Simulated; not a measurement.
# Relaxation around an O vacancy in V₂Cd₂O₇

An O vacancy in V₂Cd₂O₇, a crystal with space group C2/m: charge state −1, in a supercell of 43 atoms whose total spin moment was set to 1 μB. The atoms were relaxed with PBEsol.

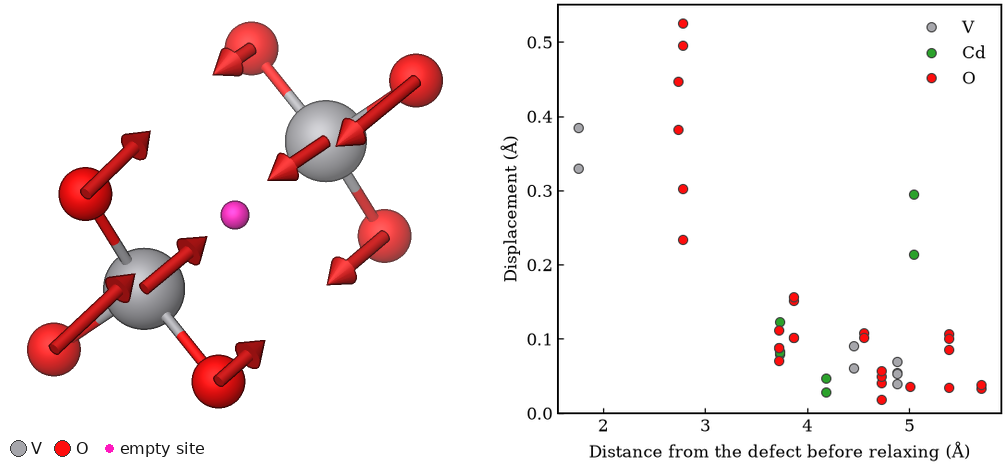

Left: the surroundings of the defect before relaxing, with arrows 3 times as long as the displacements. Right: how far each atom moves.

The nearest neighbours of the empty site are two V. Their distance from it shrinks from 1.75 to 1.40 Å on average. The largest displacement is 0.53 Å; beyond 3.8 Å, half the shortest distance between a defect and its periodic image, no atom moves by more than 0.30 Å.

Measured cost: 6 min on 4 threads of Arm Neoverse V2, shared host (relaxation of atoms, PBEsol, spin-polarised, V8Cd8O27, 43 atoms, charge -1, k-mesh 1×1×1, cutoff 420 eV).
